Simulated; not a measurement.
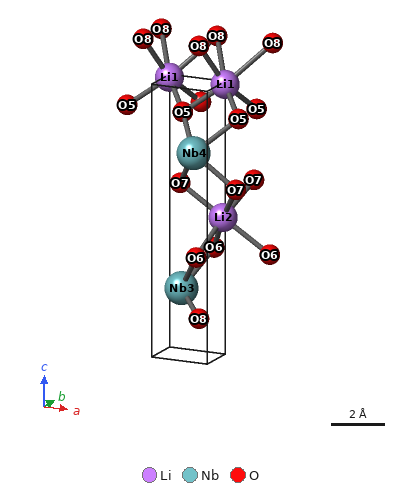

Figure 1. The structure (ball-and-stick view of the cell of the calculation, set on other vectors, seen slightly off an axis; bonded neighbours outside the cell are drawn too; atoms are numbered from 1 in the order of the input). An atom can appear more than once, as a periodic image.

# Single-point calculation of LiNbO2

- system: LiNbO2 (P1, 8 atoms in the cell)
- method: DFT r2SCAN, scalar-relativistic, plane waves, PAW, no spin polarisation

The structure derives from an entry of the Crystallography Open Database. It belongs to a series of runs on one base structure; here: all atoms moved at random (sigma 0.06 A a component). Figures and captions count atoms from 1; the log counts them from 0 in places.

The program's output:
```
Engine: dft, aarch64-unknown-linux-gnu
Pseudopotentials: kind: paw
Pseudopotential: Li, paw, valence charge 3, recommended cutoff 500 eV (meta_gga), Li.paw
Pseudopotential: Nb, paw, valence charge 13, recommended cutoff 500 eV (meta_gga), Nb.paw
Pseudopotential: O, paw, valence charge 6, recommended cutoff 500 eV (meta_gga), O.paw
Functional definition: r2SCAN
  parameter k0 = 0.174
  parameter k1 = 0.065
  parameter a1 = 4.9479
  exchange = r2scan_x(k0 = k0, k1 = k1, a1 = a1)
  correlation = r2scan_c
Crystal: 8 atoms, lattice volume = 77.283 Å³
Basis set: ecut = 500 eV, 1983 PW (Γ), exchange–correlation on 96×96×320 points (64 copies of the dense FFT grid, shifted against one another)
Bands: 36, of which v1, the nominal top of the filled ones, is band 28 counted from 1 (27 counted from 0)
Symmetry: 1 space group operations
Space group: P1 (ITA 1), of the structure as read, at distance tolerance 4.3e-5 Å
k-points: 292 of 576 (time reversal used)
Non-local potential: Li, projectors of the file, l = 0: 3, l = 1: 2, l = 2: 1
Non-local potential: Nb, projectors of the file, l = 0: 3, l = 1: 2, l = 2: 2, l = 3: 1
Non-local potential: O, projectors of the file, l = 0: 2, l = 1: 2, l = 2: 1
PAW form: soft (Blöchl's): semilocal exchange-correlation on the pseudo side does not see the compensation charge
PAW frozen core: Nb, regenerated for the run's functional (the file was generated under x = pbe(κ = 0.804, μ = 0.2195149727645171), c = pbe(β = 0.06672455060314922))
PAW frozen core: O, regenerated for the run's functional (the file was generated under x = pbe(κ = 0.804, μ = 0.2195149727645171), c = pbe(β = 0.06672455060314922))
PAW one-centre angular grid: Li, 302 points (default); XC on 327 of its mesh's 2665 points in the sphere
PAW one-centre angular grid: Nb, 590 points (default); XC on 160 Gauss nodes
PAW one-centre angular grid: O, 302 points (default); XC on 160 Gauss nodes
Initial density: superposition of atomic densities (neutral atoms: chi_scale 0, normalization atom), corrected by the library's trained network
Initial wavefunctions: pseudopotential atomic-orbital guess
Functional: x = r2scan, c = r2scan; τ floored in thin density (d = 2e-4 eV/Å³)
SCF iter   1: F=—  HF=-11820.105168 eV  |F-HF|=—  |Δ(HF+E_count)|=         —  Δρ=1.71e-2  dr2=5.37e-1  dr2_τ=4.10e-1  ethr=1.77e-3  ⟨swp⟩=6.4  Hψ=44002  notcnv=0  defer=7
preconditioner: auto → Resta (q_TF=auto, 2.586 Å⁻¹)  ε∞=5.1  [insulator: Δε(μ)=0.740 eV  Ē_g=12.563 eV  σ=0.050 eV  W_gap=1.00  n_scr=26 (ndim 8)  ℏωp=25.3 eV  f_vac=0.000  D(μ)=0.00/eV (n_scr^D=0)  ε∞_Penn≈5.1]
SCF iter   2: F=—  HF=-11820.237431 eV  |F-HF|=—  |Δ(HF+E_count)|=   1.32e-1  Δρ=9.40e-3  dr2=1.62e-1  dr2_τ=7.53e-3  ethr=9.59e-4  ⟨swp⟩=2.0  Hψ=15355  notcnv=0  defer=391
SCF iter   3: F=—  HF=-11820.242552 eV  |F-HF|=—  |Δ(HF+E_count)|=   5.12e-3  Δρ=8.38e-3  dr2=2.61e-1  dr2_τ=7.41e-3  ethr=2.90e-4  ⟨swp⟩=2.2  Hψ=16285  notcnv=0  defer=384
SCF iter   4: F=—  HF=-11820.223351 eV  |F-HF|=—  |Δ(HF+E_count)|=   1.92e-2  Δρ=2.81e-3  dr2=5.96e-3  dr2_τ=8.70e-4  ethr=2.90e-4  ⟨swp⟩=1.4  Hψ=12611  notcnv=0  defer=406
SCF iter   5: F=—  HF=-11820.223601 eV  |F-HF|=—  |Δ(HF+E_count)|=   2.50e-4  Δρ=1.57e-3  dr2=6.37e-3  dr2_τ=2.30e-4  ethr=1.06e-5  ⟨swp⟩=2.0  Hψ=15015  notcnv=0  defer=403
SCF iter   6: F=—  HF=-11820.223206 eV  |F-HF|=—  |Δ(HF+E_count)|=   3.95e-4  Δρ=6.35e-4  dr2=1.35e-3  dr2_τ=1.98e-5  ethr=1.06e-5  ⟨swp⟩=1.2  Hψ=10167  notcnv=0  defer=403
SCF iter   7: F=—  HF=-11820.223133 eV  |F-HF|=—  |Δ(HF+E_count)|=   7.32e-5  Δρ=1.96e-4  dr2=2.89e-5  dr2_τ=2.22e-6  ethr=2.41e-6  ⟨swp⟩=1.0  Hψ=10108  notcnv=0  defer=403
SCF iter   8: F=—  HF=-11820.223138 eV  |F-HF|=—  |Δ(HF+E_count)|=   5.54e-6  Δρ=1.19e-4  dr2=4.35e-5  dr2_τ=1.14e-6  ethr=5.17e-8  ⟨swp⟩=2.0  Hψ=15078  notcnv=0  defer=403
SCF iter   9: F=—  HF=-11820.223136 eV  |F-HF|=—  |Δ(HF+E_count)|=   2.81e-6  Δρ=3.41e-5  dr2=2.91e-6  dr2_τ=7.05e-8  ethr=5.17e-8  ⟨swp⟩=1.8  Hψ=10655  notcnv=0  defer=403
SCF iter  10: F=—  HF=-11820.223135 eV  |F-HF|=—  |Δ(HF+E_count)|=   1.84e-7  Δρ=1.01e-5  dr2=1.63e-7  dr2_τ=1.00e-8  ethr=5.20e-9  ⟨swp⟩=2.0  Hψ=11543  notcnv=0  defer=403
SCF iter  11: F=-11820.223135 eV  HF=-11820.223135 eV  |F-HF|=5.72e-9  |Δ(HF+E_count)|=   7.18e-9  Δρ=2.90e-6  dr2=8.57e-9  dr2_τ=9.11e-10  ethr=1.79e-10  ⟨swp⟩=14.2  Hψ=64274  notcnv=0
SCF 1 converged in 11 iterations: F = -11820.223135 eV  dr2 = 8.57e-9
  greatest PAW one-centre occupation: 1.001 electrons in one spin orbital (limit 2), on the Nb atom at site 2 (counted from 0), in its partial waves of l = 0
```

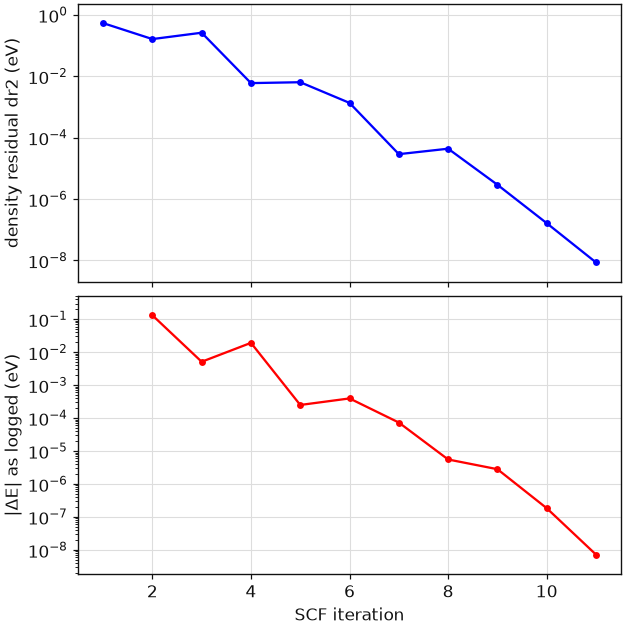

Figure 2. Convergence of the self-consistent field: density residual dr2 and size of the energy change against the SCF iteration. The residual falls almost steadily, with no more than small rises.

```
SCF converged after 11 iterations
Free energy (F): -11820.223135 eV
Harris-Foulkes:  -11820.223135 eV  (|F-HF|=5.72e-9)
Internal energy: -11820.221467 eV  (E = F + TS)
E sigma→0 (E₀):  -11820.222301 eV
Entropy (-TS):   -0.001669 eV (-0.209 meV/atom)
Fermi energy:    14.364408 eV
--- Per-component energies (eV) ---
  E_band       = -387.805203
  E_kinetic    = 1553.741246
  E_local      = -3441.989437  (includes V_loc(G=0)·N_el)
  E_nonlocal   = 359.342779
  E_hartree    = 1206.410234
  E_xc         = -660.676322
  E_vxc        = -934.752269  (∫ρ·V_xc dr)
  E_paw        = -6863.926198  (= ΣΔE_a)
  E_vpaw       = -395.503801  (= ΣTr[D̂ρ^β])
  E_aug_tail   = 0.003727  (compensation charges beyond the density's cutoff)
  E_vtau       = 58.532104  (kinetic-family band-sum trace: ∫τ·v_τ [+ j·A + Jᵃ·Aᵃ] dr)
  E_ewald      = -3972.614871
  E_core_change = -0.512625  (= ΣΔE_core)
  E_smearing   = -0.001669  (= −TS)
  E_closure    = -0.000000  (closes the sum)
  Σ components = -11820.223135   (vs F -11820.223135, Δ=0.00e0)
--- Forces (eV/Å), atoms counted from 1 ---
  atom   1  Li    -0.27704387     0.14413733    -0.25429523
  atom   2  Li    -0.04670973    -0.02912151     0.75083730
  atom   3  Nb    -1.21436334    -4.49867954   -10.06806410
  atom   4  Nb     0.13297511    -0.24366447     0.56019539
  atom   5  O      0.19314036     0.38102992     0.29922722
  atom   6  O     -0.23222957     0.49489251     0.36886955
  atom   7  O      0.01269379    -0.29991277    -0.92310368
  atom   8  O      1.43151024     4.05125635     9.26634624
  max |Σ_I F_I| component: 6.22e-5 eV/Å
--- Stress (GPa, compression-positive) ---
        5.534050      -4.491565       4.267593
       -4.491574      16.505669       4.724088
        4.267600       4.724091      11.723552
  P = ⅓ Tr σ = 11.2544 GPa (112.544 kbar)
--- Band table (eV; the first three rows and the last of 292) ---
  k-point 0: bands = ["-44.9445", "-43.7139", "-34.9212", "-33.6002", "-20.5748", "-19.6542", "-19.6522", "-19.6168", "-18.6675", "-18.3998", "-8.7263", "-8.5514", "-7.5186", "-6.0952", "4.5006", "5.4106", "5.9635", "6.1695", "7.5101", "7.5937", "7.8557", "8.2524", "8.4197", "9.5955", "9.7058", "10.1397", "12.2813", "14.2648", "14.4004", "14.5222", "15.6038", "15.8329", "16.0825", "16.2477", "16.5387", "16.9649"]
  k-point 1: bands = ["-44.9445", "-43.7139", "-34.9212", "-33.6002", "-20.5748", "-19.6542", "-19.6522", "-19.6168", "-18.6675", "-18.3997", "-8.7188", "-8.5612", "-7.5152", "-6.0964", "4.5558", "5.3028", "5.9642", "6.1728", "7.5149", "7.6019", "7.9845", "8.2532", "8.4198", "9.4975", "9.6792", "10.1362", "12.3150", "14.2652", "14.4020", "14.5255", "15.6147", "15.8286", "16.0791", "16.2441", "16.5365", "16.9663"]
  k-point 2: bands = ["-44.9445", "-43.7139", "-34.9212", "-33.6002", "-20.5748", "-19.6542", "-19.6522", "-19.6168", "-18.6675", "-18.3997", "-8.7103", "-8.5720", "-7.5118", "-6.0977", "4.6276", "5.1829", "5.9647", "6.1752", "7.5174", "7.6064", "8.1351", "8.2561", "8.4199", "9.3602", "9.6710", "10.1337", "12.3471", "14.2656", "14.4036", "14.5289", "15.6267", "15.8234", "16.0754", "16.2407", "16.5342", "16.9677"]
  k-point 291: bands = ["-44.7556", "-43.4942", "-34.8963", "-33.5766", "-20.9976", "-20.3610", "-20.1983", "-19.9335", "-19.1254", "-18.7879", "-8.0570", "-7.8534", "-7.4521", "-6.0247", "4.8702", "5.0627", "5.6128", "6.2650", "6.3687", "6.9330", "7.0541", "7.3908", "7.9910", "8.4105", "9.5372", "9.6367", "11.4187", "13.4808", "15.9151", "16.2587", "16.7812", "17.0191", "17.0610", "17.3521", "18.2660", "19.7735"]
```

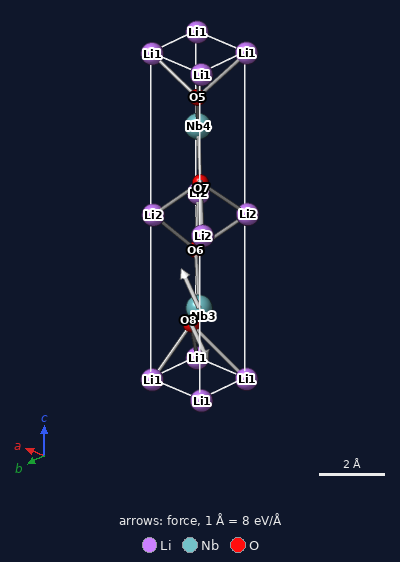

Figure 3. Forces on the atoms as white arrows (ball-and-stick view of the cell of the calculation, set on other vectors, seen at an oblique angle; atoms are numbered from 1 in the order of the input); the smallest are left out. The largest act on Nb3 (11.09 eV/Å); O8 (10.21 eV/Å). The geometry is not a stationary point of this energy.

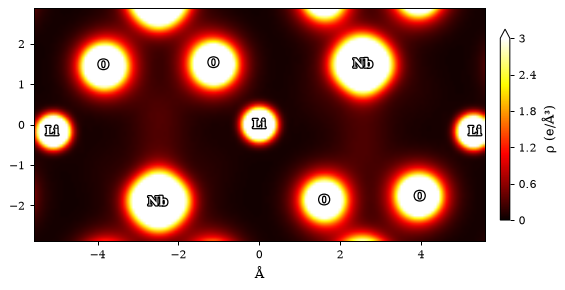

Figure 4. Valence charge density (pseudo) on the (110) plane of the conventional cell. Li–O (1.89 Å): ρ at the midpoint is about 0.42 e/Å³. Li–O (2.07 Å): the density is about 0.27 e/Å³ at the midpoint. Li–O (2.12 Å): ρ at the midpoint is about 0.25 e/Å³. Away from the nuclei the density in this plane falls to 0.04 e/Å³ at its lowest. The fields are those of the smooth PAW valence density.

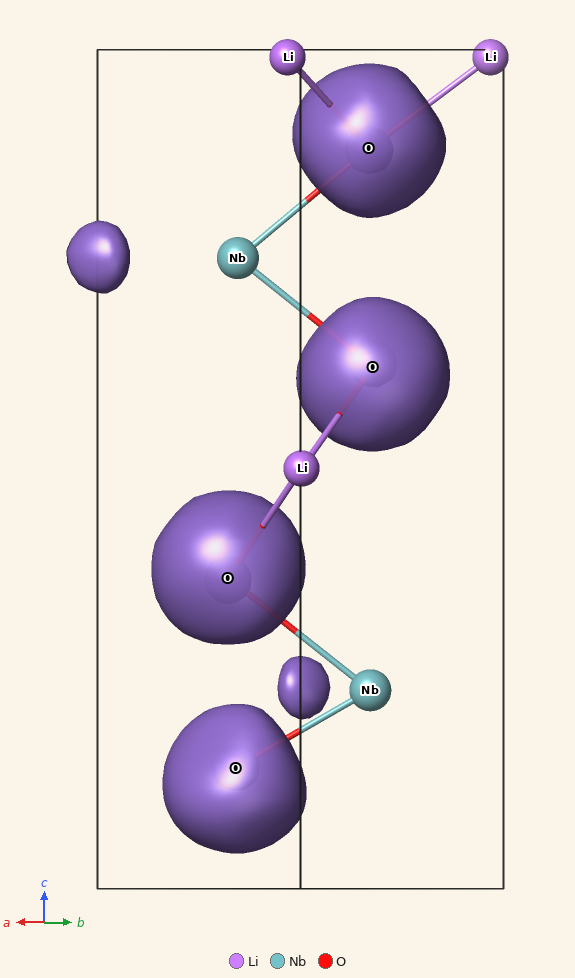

Figure 5. Isosurface of the electron localisation function at 0.6 (purple), seen along [110]. Core shells and regions of very low density are left out. Sticks mark near contacts. The outline is the cell set on symmetry axes. Profiles from the grid: Nb–O (1.80 Å): the ELF peaks at about 0.80 in the valence shell of O, 0.5 Å from its nucleus, and drops to about 0.30 between the two atoms; no shared pair; the contact is polar. Li–O (1.89 Å): the ELF is about 0.55 at the midpoint.

The run was set up as follows.

Input file:
```yaml
crystal:
  lattice:
    - [2.9209999115, 0.0, 0.0]
    - [-1.4604999557, 2.5296601278, 0.0]
    - [0.0, 0.0, 10.459]
  atoms:
    - { symbol: Li, position: [0.0512777672, -0.012696688, 0.0090619764] }
    - { symbol: Li, position: [0.0267196992, 0.0317236845, 0.4990235754] }
    - { symbol: Nb, position: [0.335374099, 0.6793565645, 0.7633512536] }
    - { symbol: Nb, position: [0.6634435548, 0.3552688033, 0.248343105] }
    - { symbol: O, position: [0.3201874772, 0.6589349471, 0.1174222176] }
    - { symbol: O, position: [0.6654224796, 0.3092651544, 0.6295807327] }
    - { symbol: O, position: [0.3403521151, 0.6994227509, 0.3776644474] }
    - { symbol: O, position: [0.5972228079, 0.2787247834, 0.8555526918] }
basis:
  ecutwfc: 500
kpoints:
  mp_grid: { grid: [12, 12, 4] }
hamiltonian:
  xc: r2scan
scf:
  occupations: { method: gaussian, width: 0.05 }
output:
  forces: true
  stress: true
  eigenvalues: true
  write_density: true
  write_potential: true
  elf: true
  volumetric_format: npy
```

Launched with:
```bash
dft run input.yaml --threads 2 --pin off --max-ram 5120MiB --backend cpu --events-out ev --progress --plain --runs-dir out
```

Key numbers:

| quantity | value |
| --- | --- |
| outcome | converged |
| space group (tolerance 0.01 Å) | P1 (1) |
| electrons treated | 56 |
| free energy | −11820.2231 eV |
| Fermi energy | 14.364 eV |
| gap on the k-point mesh | none (metallic) |
| pressure | 11.25 GPa |
| largest force (length of the vector) | 11.094 eV/Å |
| hardware | 2 threads of Arm Neoverse V2, 24 GiB of memory available, shared host |
| wall time | 87 s (CPU time 2.9 min) |
| peak memory | 1 GiB |
